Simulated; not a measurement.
# Ionisation of Os: one atom, several choices of exchange strength α

Aim: the ionisation energy of Os ([Xe] 4f14 5d6 6s2) to Os⁺ ([Xe] 4f14 5d6 6s1) for each choice of exchange strength α, and which comes nearest the tabulated value.

Program: a radial shooting solver on a logarithmic mesh, Libxc functionals. Level of theory: Dirac Kohn-Sham, spin-unpolarised, spherical densities, finite nucleus; open shells are shared between the two j in proportion to 2j + 1. These are calculated values, not measurements, unless marked.

### Step 1. Starting point

* element: osmium (Z = 76)
* charge: 0
* electrons: 76
* configuration: [Xe] 4f14 5d6 6s2
* ion: Os⁺, [Xe] 4f14 5d6 6s1
* choices: α = 0.586; α = 0.667; α = 0.8; α = 0.802; α = 0.825; α = 0.998

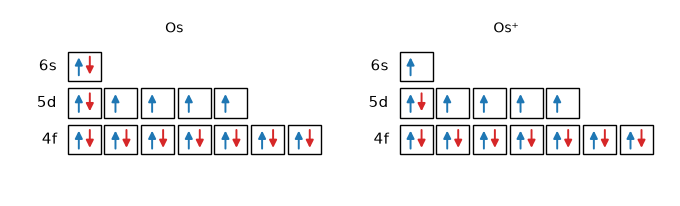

Outer shells as boxes.

### Step 2. α = 0.586: Os

The run's settings:

```text
Z 76
configuration [Xe] 4f14 5d6 6s2
relativity Dirac
functional xalpha 0.586
spin unpolarised
j_filling average
nucleus finite rms 5.4126 fm
c 137.035999084
```

### Step 3. α = 0.586: Os⁺

Input: that of step 2 with these lines changed.

```diff
@@ -1,3 +1,3 @@
 Z 76
-configuration [Xe] 4f14 5d6 6s2
+configuration [Xe] 4f14 5d6 6s1
 relativity Dirac
```

### Step 4. α = 0.667: Os

The run's settings:

```text
Z 76
configuration [Xe] 4f14 5d6 6s2
relativity Dirac
functional xalpha 0.667
spin unpolarised
j_filling average
nucleus finite rms 5.4126 fm
c 137.035999084
```

### Step 5. α = 0.667: Os⁺

Input: that of step 4 with these lines changed.

```diff
@@ -1,3 +1,3 @@
 Z 76
-configuration [Xe] 4f14 5d6 6s2
+configuration [Xe] 4f14 5d6 6s1
 relativity Dirac
```

### Step 6. α = 0.8: Os

The run's settings:

```text
Z 76
configuration [Xe] 4f14 5d6 6s2
relativity Dirac
functional xalpha 0.8
spin unpolarised
j_filling average
nucleus finite rms 5.4126 fm
c 137.035999084
```

### Step 7. α = 0.8: Os⁺

Input: that of step 6 with these lines changed.

```diff
@@ -1,3 +1,3 @@
 Z 76
-configuration [Xe] 4f14 5d6 6s2
+configuration [Xe] 4f14 5d6 6s1
 relativity Dirac
```

### Step 8. α = 0.802: Os

The run's settings:

```text
Z 76
configuration [Xe] 4f14 5d6 6s2
relativity Dirac
functional xalpha 0.802
spin unpolarised
j_filling average
nucleus finite rms 5.4126 fm
c 137.035999084
```

### Step 9. α = 0.802: Os⁺

Input: that of step 8 with these lines changed.

```diff
@@ -1,3 +1,3 @@
 Z 76
-configuration [Xe] 4f14 5d6 6s2
+configuration [Xe] 4f14 5d6 6s1
 relativity Dirac
```

### Step 10. α = 0.825: Os

The run's settings:

```text
Z 76
configuration [Xe] 4f14 5d6 6s2
relativity Dirac
functional xalpha 0.825
spin unpolarised
j_filling average
nucleus finite rms 5.4126 fm
c 137.035999084
```

### Step 11. α = 0.825: Os⁺

Input: that of step 10 with these lines changed.

```diff
@@ -1,3 +1,3 @@
 Z 76
-configuration [Xe] 4f14 5d6 6s2
+configuration [Xe] 4f14 5d6 6s1
 relativity Dirac
```

### Step 12. α = 0.998: Os

The run's settings:

```text
Z 76
configuration [Xe] 4f14 5d6 6s2
relativity Dirac
functional xalpha 0.998
spin unpolarised
j_filling average
nucleus finite rms 5.4126 fm
c 137.035999084
```

### Step 13. α = 0.998: Os⁺

Input: that of step 12 with these lines changed.

```diff
@@ -1,3 +1,3 @@
 Z 76
-configuration [Xe] 4f14 5d6 6s2
+configuration [Xe] 4f14 5d6 6s1
 relativity Dirac
```

**Question.** What will these runs give? Wanted: for each run, exchange strength α; E(Os); Δ-SCF; −ε(HOMO); <r> HOMO; error.

**Answer**, as computed:

```csv
exchange strength α,E(Os) (hartree),Δ-SCF (eV),−ε(HOMO) (eV),<r> HOMO (bohr),error (eV)
α = 0.586,-17221.8471,8.233,4.010,1.919,-0.20
α = 0.667,-17261.0291,8.798,4.868,1.873,+0.36
α = 0.8,-17325.5721,9.766,6.249,2.926,+1.33
α = 0.802,-17326.5447,9.781,6.262,2.925,+1.34
α = 0.825,-17337.7330,9.954,6.421,2.910,+1.52
α = 0.998,-17422.1348,11.298,7.670,2.801,+2.86
```

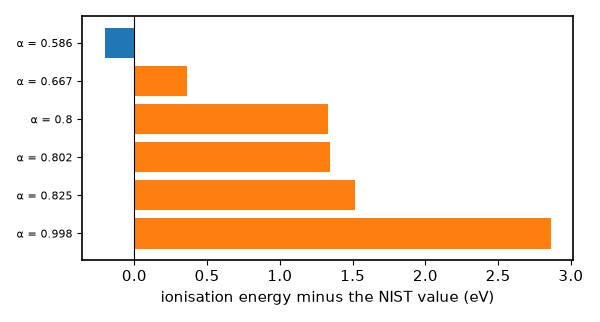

Each choice against the tabulated value.

**Reading.** The NIST Atomic Spectra Database lists 8.438 eV (measured). The smallest miss is that of α = 0.586 (-0.20 eV), the largest that of α = 0.998 (+2.86 eV). The ionisation energies span 3.06 eV, the total energies of Os 5450 eV: most of the change in the total cancels in the difference. α = 2/3 is LDA exchange; there is no correlation term. The tabulated value is met near α = 0.62. Spin polarisation and multiplet splitting are left out, so open shells lie too high by an amount that depends on their filling. Sharing an open shell by 2j + 1 raises it above the true ground level by a part of the spin-orbit splitting, which enters the differences from NIST. The highest level changes shell from one choice to another, so −ε(HOMO) and Δ-SCF need not concern the same electron.

**Sources of the measured values.**

NIST Atomic Spectra Database reports: ionisation energy of Os 8.43823 eV.

Cost: 12 timed runs behind this took 0.2 to 0.22 s of wall time each (median 0.21 s), on one thread (processor not recorded).
